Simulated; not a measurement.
# Bands of ZnCl₂ along high-symmetry lines

A single layer of ZnCl₂ with a square cell, 2.7 Å from its lowest to its highest nuclei; a = 3.731 Å in the plane. These bands were calculated with the PBE functional (a plane-wave cutoff of 420 eV and 7 × 7 × 1 k-points). Zero is the top of the valence band.

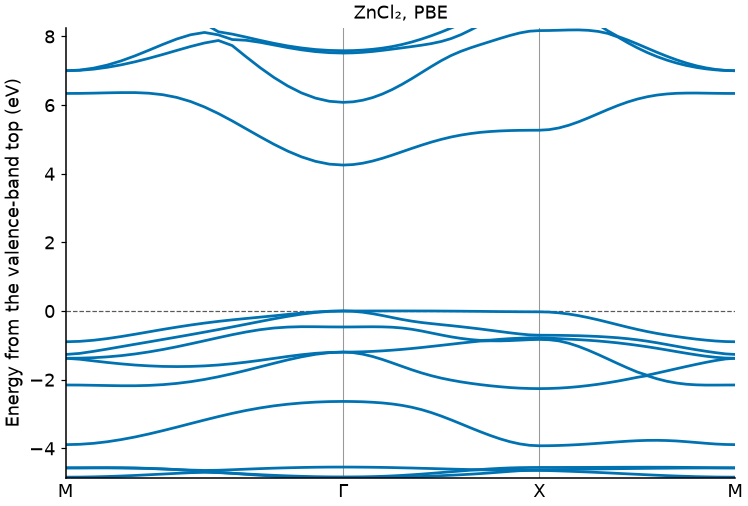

Both band edges lie at Γ on this path. The gap is 4.25 eV and direct on this path, to within 0.01 eV. The top valence bands (5 of them) reach down to −2.3 eV. A gap of 0.4 eV parts them from the next set. PBE as a rule gives too small a gap, so the measured one is probably larger.

| point | highest filled (eV) | lowest empty (eV) | difference (eV) |
| --- | --- | --- | --- |
| M | −0.90 | 6.34 | 7.23 |
| Γ | 0.00 | 4.25 | 4.25 |
| X | −0.03 | 5.27 | 5.29 |

Measured cost: 2 s on 4 threads of Intel Xeon 6975P-C (Granite Rapids), shared host (SCF and bands, PBE, ZnCl2, 3 atoms, k-mesh 7×7×1, cutoff 420 eV).
